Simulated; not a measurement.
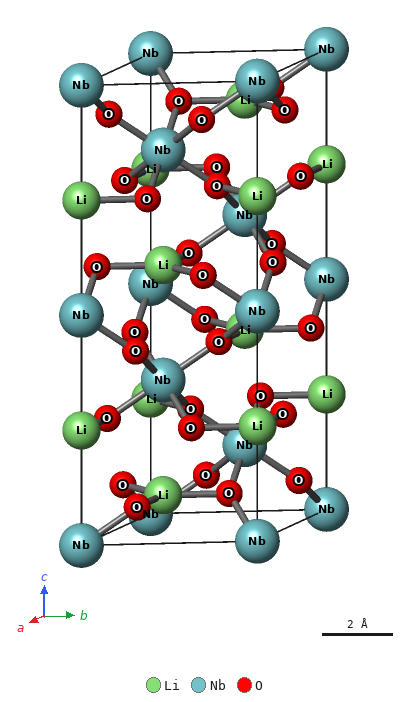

**Figure 1.** The structure (ball-and-stick view of the cell 3 times as large as that of the calculation, set on its symmetry axes, seen slightly off an axis).

# Run report: LiNbO₃ (charge +1), single-point calculation

System: LiNbO₃ (R-3c, 10 atoms in the cell, total charge +1).
Method: DFT, LDA, dispersion d4, plane waves, PAW, PAW set soft_1, no spin polarisation.

The structure derives from an entry of the Crystallography Open Database. Figures and captions count atoms from 1; the log counts them from 0 in places.

The program's output
```
Warning: [file] the record states the generating functional pbe (its physics header spells it `PBE`), which answers neither for hamiltonian.xc's functional nor for the lda family's — results may be inconsistent (PPs are generated against a specific XC)
Warning: [file] the record states the generating functional pbe (its physics header spells it `PBE`), which answers neither for hamiltonian.xc's functional nor for the lda family's — results may be inconsistent (PPs are generated against a specific XC)
Warning: [file] the record states the generating functional pbe (its physics header spells it `PBE`), which answers neither for hamiltonian.xc's functional nor for the lda family's — results may be inconsistent (PPs are generated against a specific XC)
Warning: the engine holds no damping parameters fitted to this dispersion correction and functional, so the run takes those fitted to pbe (hamiltonian.dispersion, under Limitations)
Engine: dft, aarch64-unknown-linux-gnu
Pseudopotentials: kind: paw
Pseudopotential: Li, paw, valence charge 3, recommended cutoff 420 eV (normal), [file]
Pseudopotential: Nb, paw, valence charge 13, recommended cutoff 420 eV (normal), [file]
Pseudopotential: O, paw, valence charge 6, recommended cutoff 420 eV (normal), [file]
Functional definition: SPW92
  exchange = slater_x
  correlation = pw_c
Crystal: 10 atoms, lattice volume = 102.712 Å³
Basis set: ecut = 420 eV, 1995 PW (Γ)
Bands: 44, of which v1, the nominal top of the filled ones, is band 34 counted from 1 (33 counted from 0)
Symmetry: 12 space group operations
Space group: R-3c (ITA 167), of the structure as read, at distance tolerance 4.7e-5 Å
k-points: 32 of 216
Non-local potential: Li, projectors of the file, l = 0: 3, l = 1: 2, l = 2: 1
Non-local potential: Nb, projectors of the file, l = 0: 3, l = 1: 2, l = 2: 2, l = 3: 1
Non-local potential: O, projectors of the file, l = 0: 2, l = 1: 2, l = 2: 1
PAW form: soft (Blöchl's): semilocal exchange-correlation on the pseudo side does not see the compensation charge
PAW frozen core: Nb, regenerated for the run's functional, and the local potential with it (the file was generated under x = pbe(κ = 0.804, μ = 0.2195149727645171), c = pbe(β = 0.06672455060314922))
PAW frozen core: O, regenerated for the run's functional, and the local potential with it (the file was generated under x = pbe(κ = 0.804, μ = 0.2195149727645171), c = pbe(β = 0.06672455060314922))
PAW one-centre angular grid: Li, 110 points (default); XC on 64 Gauss nodes
PAW one-centre angular grid: Nb, 590 points (default); XC on 64 Gauss nodes
PAW one-centre angular grid: O, 110 points (default); XC on 64 Gauss nodes
Initial density: superposition of atomic densities (chi_scale 0.1, normalization cell, long waves kept (reshape's long-wave potential 0.00 eV rms))
Initial wavefunctions: pseudopotential atomic-orbital guess
Functional: x = slater, c = lda
SCF iter   1: F=—  HF=-12642.027850 eV  |F-HF|=—  |Δ(HF+E_count)|=         —  Δρ=1.00e-1  dr2=8.42e0  ethr=3.10e-3  ⟨swp⟩=6.1  Hψ=5526  notcnv=0  defer=1
preconditioner: auto → Kerker (q_TF=auto, 2.541 Å⁻¹)  [metal: Δε(μ)=0.011 eV  Ē_g=12.362 eV  σ=0.020 eV  W_gap=0.30  n_scr=26 (ndim 8)  ℏωp=25.1 eV  f_vac=0.000  D(μ)=13.62/eV (n_scr^D=192)]
SCF iter   2: F=—  HF=-12640.538906 eV  |F-HF|=—  |Δ(HF+E_count)|=    1.49e0  Δρ=4.82e-2  dr2=1.99e0  ethr=3.10e-3  ⟨swp⟩=2.1  Hψ=2465  notcnv=0  defer=116
SCF iter   3: F=—  HF=-12640.094511 eV  |F-HF|=—  |Δ(HF+E_count)|=   4.44e-1  Δρ=9.96e-3  dr2=8.82e-2  ethr=2.97e-3  ⟨swp⟩=2.0  Hψ=2072  notcnv=0  defer=116
SCF iter   4: F=—  HF=-12640.081493 eV  |F-HF|=—  |Δ(HF+E_count)|=   1.30e-2  Δρ=1.70e-3  dr2=3.63e-3  ethr=1.32e-4  ⟨swp⟩=2.0  Hψ=2028  notcnv=0  defer=122
SCF iter   5: F=—  HF=-12640.081499 eV  |F-HF|=—  |Δ(HF+E_count)|=   6.32e-6  Δρ=4.06e-4  dr2=2.32e-4  ethr=5.42e-6  ⟨swp⟩=2.8  Hψ=2224  notcnv=0  defer=122
SCF iter   6: F=—  HF=-12640.081467 eV  |F-HF|=—  |Δ(HF+E_count)|=   3.22e-5  Δρ=9.63e-5  dr2=1.25e-5  ethr=3.47e-7  ⟨swp⟩=2.5  Hψ=2154  notcnv=0  defer=122
SCF iter   7: F=—  HF=-12640.081463 eV  |F-HF|=—  |Δ(HF+E_count)|=   4.59e-6  Δρ=2.89e-5  dr2=1.42e-6  ethr=1.86e-8  ⟨swp⟩=2.3  Hψ=1694  notcnv=0  defer=122
SCF iter   8: F=—  HF=-12640.081463 eV  |F-HF|=—  |Δ(HF+E_count)|=   1.45e-7  Δρ=7.52e-6  dr2=1.16e-7  ethr=2.12e-9  ⟨swp⟩=2.4  Hψ=2218  notcnv=0  defer=122
SCF iter   9: F=-12640.081463 eV  HF=-12640.081463 eV  |F-HF|=1.06e-9  |Δ(HF+E_count)|=   1.87e-8  Δρ=1.76e-6  dr2=4.19e-9  ethr=1.49e-10  ⟨swp⟩=10.7  Hψ=5387  notcnv=0
SCF 1 converged in 9 iterations: F = -12640.081463 eV  dr2 = 4.19e-9
  greatest PAW one-centre occupation: 1.000 electrons in one spin orbital (limit 2), on the Li atom at site 1 (counted from 0), in its partial waves of l = 0
```

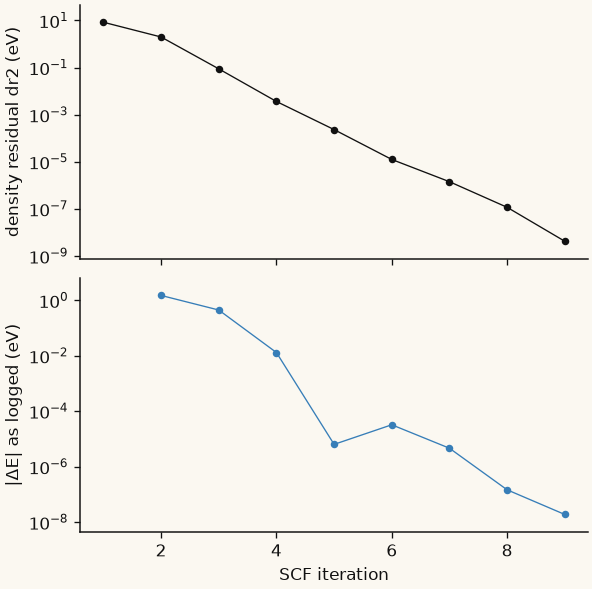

**Figure 2.** Convergence of the self-consistent field: density residual dr2 and size of the energy change against the SCF iteration. The residual falls at every step.

```
SCF converged after 9 iterations
Free energy (F): -12640.081463 eV
Harris-Foulkes:  -12640.081463 eV  (|F-HF|=1.06e-9)
Internal energy: -12640.078503 eV  (E = F + TS)
E sigma→0 (E₀):  -12640.079983 eV
Entropy (-TS):   -0.002960 eV (-0.296 meV/atom)
Fermi energy:    7.050925 eV
--- Per-component energies (eV) ---
  E_band       = -525.161120
  E_kinetic    = 1770.103886
  E_local      = -4087.897014  (includes V_loc(G=0)·N_el)
  E_nonlocal   = 470.467726
  E_hartree    = 1404.779010
  E_xc         = -760.835208
  E_vxc        = -955.352349  (∫ρ·V_xc dr)
  E_paw        = -6893.750958  (= ΣΔE_a)
  E_vpaw       = -532.048071  (= ΣTr[D̂ρ^β])
  E_aug_tail   = 0.005106  (compensation charges beyond the density's cutoff)
  E_ewald      = -4542.794542
  E_disp       = -1.589425  (pairwise vdW)
  E_core_change = 1.432916  (= ΣΔE_core)
  E_smearing   = -0.002960  (= −TS)
  E_closure    = 0.000000  (closes the sum)
  E_deformation_potential = 18.102907  (in the stress; not in F)
  Σ components = -12640.081463   (vs F -12640.081463, Δ=0.00e0)
--- Forces (eV/Å), atoms counted from 1 ---
  atom   1  Li    -0.00000000    -0.00000000     0.00000000
  atom   2  Li     0.00000000    -0.00000000     0.00000000
  atom   3  Nb     0.00000000     0.00000000     0.00000000
  atom   4  Nb     0.00000000     0.00000000    -0.00000000
  atom   5  O      0.12218852    -0.00000000     0.00000000
  atom   6  O     -0.06109426     0.10581836     0.00000000
  atom   7  O     -0.06109426    -0.10581836    -0.00000000
  atom   8  O     -0.12218852     0.00000000     0.00000000
  atom   9  O      0.06109426    -0.10581836    -0.00000000
  atom  10  O      0.06109426     0.10581836     0.00000000
  max |Σ_I F_I| component: 1.39e-17 eV/Å
--- Stress (GPa, compression-positive) ---
        5.066577       0.000000      -0.000000
        0.000000       5.066577       0.000000
        0.000000       0.000000       4.867723
  P = ⅓ Tr σ = 5.0003 GPa (50.003 kbar)
--- Band table (eV; the first three rows and the last of 32) ---
  k-point 0: bands = ["-46.7017", "-46.6841", "-33.6422", "-33.6391", "-23.0795", "-23.0795", "-23.0667", "-22.8842", "-22.8842", "-22.8438", "-9.6377", "-9.1078", "-9.1078", "-7.6936", "-7.6924", "-7.6924", "2.2682", "2.2682", "2.5448", "2.7377", "2.7377", "3.8407", "5.0026", "5.0026", "5.6239", "5.8685", "6.4530", "6.7648", "6.7648", "6.9014", "6.9014", "7.0025", "7.0025", "7.1685", "10.1149", "10.1149", "10.2739", "12.2574", "12.2574", "13.2302", "14.8399", "15.2988", "15.2988", "18.6290"]
  k-point 1: bands = ["-46.7005", "-46.6852", "-33.6420", "-33.6393", "-23.0679", "-23.0671", "-23.0524", "-22.8986", "-22.8981", "-22.8593", "-9.5208", "-9.0284", "-9.0247", "-7.8337", "-7.8025", "-7.8012", "2.4749", "2.5119", "2.7295", "2.8475", "2.8818", "3.8356", "4.8134", "4.9549", "5.3668", "5.7553", "6.2097", "6.4083", "6.5971", "6.7638", "6.8276", "6.9315", "7.0499", "7.1336", "10.3732", "10.4448", "10.5710", "12.3428", "12.3490", "13.0094", "15.1919", "15.2287", "15.3333", "18.2785"]
  k-point 2: bands = ["-46.6973", "-46.6884", "-33.6415", "-33.6399", "-23.0351", "-23.0328", "-23.0129", "-22.9371", "-22.9353", "-22.9014", "-9.1954", "-8.8123", "-8.7925", "-8.2031", "-8.0825", "-8.0812", "2.9966", "3.0348", "3.1873", "3.2822", "3.3751", "3.8969", "4.3579", "4.6500", "4.7061", "5.3091", "5.3951", "5.5466", "6.5023", "6.7814", "6.8204", "6.8828", "7.0683", "7.0691", "11.0003", "11.0565", "11.2299", "12.2502", "12.2698", "12.4886", "15.4376", "15.7004", "15.9844", "17.5306"]
  k-point 31: bands = ["-46.6929", "-46.6929", "-33.6407", "-33.6407", "-22.9841", "-22.9841", "-22.9841", "-22.9841", "-22.9598", "-22.9598", "-8.7361", "-8.7361", "-8.4499", "-8.4499", "-8.4499", "-8.4499", "3.5119", "3.5119", "3.5119", "3.5119", "3.9518", "3.9518", "4.3513", "4.3513", "4.3513", "4.3513", "4.8791", "4.8791", "6.6509", "6.6509", "6.8927", "6.8927", "6.8927", "6.8927", "11.7240", "11.7240", "12.0180", "12.0180", "12.0180", "12.0180", "16.4543", "16.4543", "16.4543", "16.4543"]
```

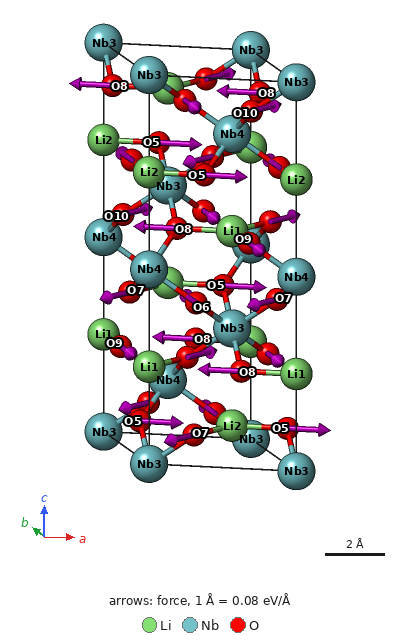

**Figure 3.** Forces on the atoms as pink arrows (ball-and-stick view of the cell 3 times as large as that of the calculation, set on its symmetry axes, seen slightly off an axis; atoms are numbered from 1 in the order of the input). The largest act on all 6 O atoms (0.12 eV/Å). The geometry is not a stationary point of this energy.

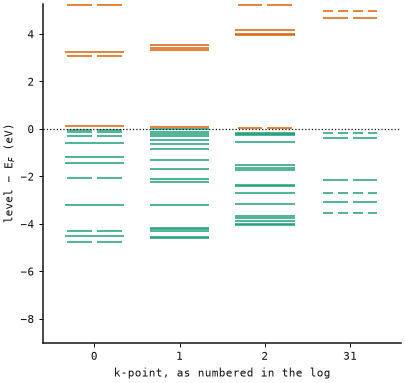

**Figure 4.** Kohn–Sham levels near the Fermi level (dotted) at the few k-points that the log prints; levels within 0.02 eV of each other stand side by side. The system is metallic on the full mesh.

This output came from the following input.

Input file
```yaml
crystal:
  lattice:
    - [2.5616050534, 1.4789433671, 4.518626815]
    - [-2.5616050534, 1.4789433671, 4.518626815]
    - [0.0, -2.9578867343, 4.518626815]
  atoms:
    - { symbol: Li, position: [0.25, 0.25, 0.25] }
    - { symbol: Li, position: [0.75, 0.75, 0.75] }
    - { symbol: Nb, position: [0.0, 0.0, 0.0] }
    - { symbol: Nb, position: [0.5, 0.5, 0.5] }
    - { symbol: O, position: [0.1252306156, 0.3747693844, 0.75] }
    - { symbol: O, position: [0.75, 0.1252306156, 0.3747693844] }
    - { symbol: O, position: [0.3747693844, 0.75, 0.1252306156] }
    - { symbol: O, position: [0.8747693844, 0.6252306156, 0.25] }
    - { symbol: O, position: [0.25, 0.8747693844, 0.6252306156] }
    - { symbol: O, position: [0.6252306156, 0.25, 0.8747693844] }
kpoints:
  mp_grid: { grid: [6, 6, 6] }
hamiltonian:
  xc: lda
  pseudopotentials: { kind: paw, paw: { folder: soft_1 } }
  dispersion: d4
scf:
  occupations: { method: gaussian, width: 0.02 }
output:
  forces: true
  eigenvalues: true
  stress: true
total_charge: 1
```

Command:
```bash
dft run input.yaml --threads 4 --pin off --max-ram 8192MiB --backend cpu --events-out ev --progress --plain --runs-dir out
```

Results in brief

- outcome: converged
- space group (tolerance 0.01 Å): R-3c (167)
- electrons treated: 67
- free energy: −12640.0815 eV
- Fermi energy: 7.051 eV
- gap on the k-point mesh: none (metallic)
- pressure: 5.00 GPa
- largest force (length of the vector): 0.122 eV/Å
- hardware: 4 threads of Arm Neoverse V1, 24 GiB of memory available, shared host
- wall time: 3 s (CPU time 11 s)
- peak memory: 0.48 GiB

Notes

Settings chosen away from the usual ones: total_charge set to 1; hamiltonian.dispersion set to d4; basis.ecutwfc removed. Notes on the run: the PAW datasets were made with another functional; the dispersion correction has no parameters fitted for this combination and takes those fitted for PBE. The cell holds an odd number of electrons but the run has no spin polarisation, so it comes out as a metal.
